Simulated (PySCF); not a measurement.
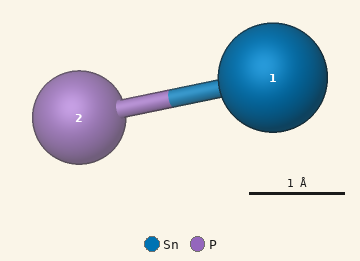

Fig. 1: The input geometry (ball-and-stick view, seen at a tilt; atoms are numbered from 1 in the order of the input). Sticks mark near contacts.

# Single-point calculation of SnP

SnP, multiplicity 2, computed with UKS-lc_wpbe/def2-svp (PySCF 2.14.0).

**The input**
```python
from pyscf import gto, dft

mol = gto.M(
    atom='Sn 0 0 0; P 0 0 2.294',
    basis='def2-svp',
    ecp={'Sn': 'def2-svp'},
    charge=0,
    spin=1,
    symmetry=True,
    verbose=4,
)
mf = dft.UKS(mol, xc='lc_wpbe')
mf = mf.newton()
mf.kernel()
mf.dip_moment()
print('orbital energies (hartree):', [e[max(0, n-3):n+3].round(4) for e, n in zip(mf.mo_energy, mol.nelec)])
```

Run on 1 CPU thread, shared host.

Launched with:
```bash
OMP_NUM_THREADS=1 python input.py
```

**What the program printed**
```
PySCF version 2.14.0

[INPUT] verbose = 4
[INPUT] num. atoms = 2
[INPUT] num. electrons = 37
[INPUT] charge = 0
[INPUT] spin (= nelec alpha-beta = 2S) = 1
[INPUT] symmetry True subgroup None
[INPUT] Mole.unit = angstrom
[INPUT] Symbol           X                Y                Z      unit          X                Y                Z       unit  Magmom
[INPUT]  1 Sn     0.000000000000   0.000000000000   0.000000000000 AA    0.000000000000   0.000000000000   0.000000000000 Bohr   0.0
[INPUT]  2 P      0.000000000000   0.000000000000   2.294000000000 AA    0.000000000000   0.000000000000   4.335031729752 Bohr   0.0

nuclear repulsion = 76.1240102892764
point group symmetry = Coov
symmetry origin: [0.         0.         1.00039194]
symmetry axis x: [1. 0. 0.]
symmetry axis y: [0. 1. 0.]
symmetry axis z: [0. 0. 1.]
num. orbitals of irrep A1 = 18
num. orbitals of irrep E1x = 10
num. orbitals of irrep E1y = 10
num. orbitals of irrep E2x = 3
num. orbitals of irrep E2y = 3
number of shells = 18
number of NR pGTOs = 97
number of NR cGTOs = 44
basis = def2-svp
ecp = {'Sn': 'def2-svp'}
Freeze 0 electrons in irreps []
    37 free electrons in irreps A1 E1x E1y E2x E2y

******** <class 'pyscf.soscf.newton_ah.SecondOrderSymAdaptedUKS'> ********
method = SecondOrderSymAdaptedUKS
initial guess = minao
damping factor = 0
level_shift factor = 0
DIIS = <class 'pyscf.scf.diis.CDIIS'>
diis_start_cycle = 1
diis_space = 8
diis_damp = 0
SCF conv_tol = 1e-09
SCF conv_tol_grad = None
SCF max_cycles = 50
direct_scf = True
direct_scf_tol = 1e-13
number electrons alpha = 19  beta = 18
XC library pyscf.dft.libxc version 7.0.0
    S. Lehtola, C. Steigemann, M. J.T. Oliveira, and M. A.L. Marques.,  SoftwareX 7, 1–5 (2018)
XC functionals = lc_wpbe
    O. A. Vydrov and G. E. Scuseria.,  J. Chem. Phys. 125, 234109 (2006)
radial grids:
    Treutler-Ahlrichs [JCP 102, 346 (1995); DOI:10.1063/1.469408] (M4) radial grids

becke partition: Becke, JCP 88, 2547 (1988); DOI:10.1063/1.454033
pruning grids: <function nwchem_prune>
grids dens level: 3
symmetrized grids: True
atomic radii adjust function: <function treutler_atomic_radii_adjust>
small_rho_cutoff = 0
******** <class 'pyscf.dft.uks_symm.SymAdaptedUKS'> Newton solver flags ********
SCF tol = 1e-09
conv_tol_grad = None
max. SCF cycles = 50
direct_scf = True
direct_scf_tol = 1e-13
max_cycle_inner = 12
max_stepsize = 0.05
ah_start_tol = 1e+09
ah_level_shift = 0
ah_conv_tol = 1e-12
ah_lindep = 1e-14
ah_start_cycle = 1
ah_max_cycle = 40
ah_grad_trust_region = 2.5
kf_interval = 4
kf_trust_region = 5
canonicalization = True
Set conv_tol_grad to 3.16228e-05
tot grids = 41144
alpha HOMO (A1) = -0.722029273088729  LUMO (E1x) = -0.518254403640356
beta  HOMO (E1x) = -0.764841656212962  LUMO (A1) = -0.722029273088729

WARN: HOMO -0.722029273088729 >= LUMO -0.722029273088729

WARN: alpha-A1 HOMO -0.722029273088729 > system LUMO -0.722029273088729

WARN: beta-A1 LUMO -0.722029273088729 < system HOMO -0.722029273088729

Initial guess E= -553.332452410016  |g|= 1.78964
macro= 0  E= -555.138274489217  delta_E= -1.80582  |g|= 0.900276  3 KF 15 JK
macro= 1  E= -555.375373198375  delta_E= -0.237099  |g|= 0.0270362  4 KF 17 JK
macro= 2  E= -555.378699904716  delta_E= -0.00332671  |g|= 0.00276872  4 KF 16 JK
macro= 3  E= -555.378794039779  delta_E= -9.41351e-05  |g|= 0.0010819  3 KF 13 JK
macro= 4  E= -555.378800617524  delta_E= -6.57774e-06  |g|= 7.28548e-05  2 KF 12 JK
macro= 5  E= -555.378800617524  delta_E= -2.27374e-13  |g|= 5.74206e-06  1 KF 2 JK
Canonicalize SCF orbitals
macro X = 6  E=-555.378800617524  |g|= 5.74206e-06  total 18 KF 82 JK
converged SCF energy = -555.378800617524  <S^2> = 1.0448952  2S+1 = 2.2758693

WARN: Orbital degeneracy broken

Dipole moment(X, Y, Z, Debye):  0.00000,  0.00000, -2.48458
orbital energies (hartree): [array([-0.3687, -0.3369, -0.3369, -0.0061, -0.0061,  0.1066]), array([-0.4862, -0.3047, -0.3047, -0.0872, -0.0032, -0.0032])]
```

**Results in brief**

- outcome: converged
- SCF energy: −555.378801 hartree
- ⟨S²⟩: 1.045
- dipole moment: 2.48 D
- wall time: 31 s

**Remarks**

Notes on the run: Orbital degeneracy broken. ⟨S²⟩ is 1.04 against 0.75 for a pure state: the solution is spin-contaminated.

Hardware: one thread of Arm Neoverse N1. The machine was shared with other jobs.
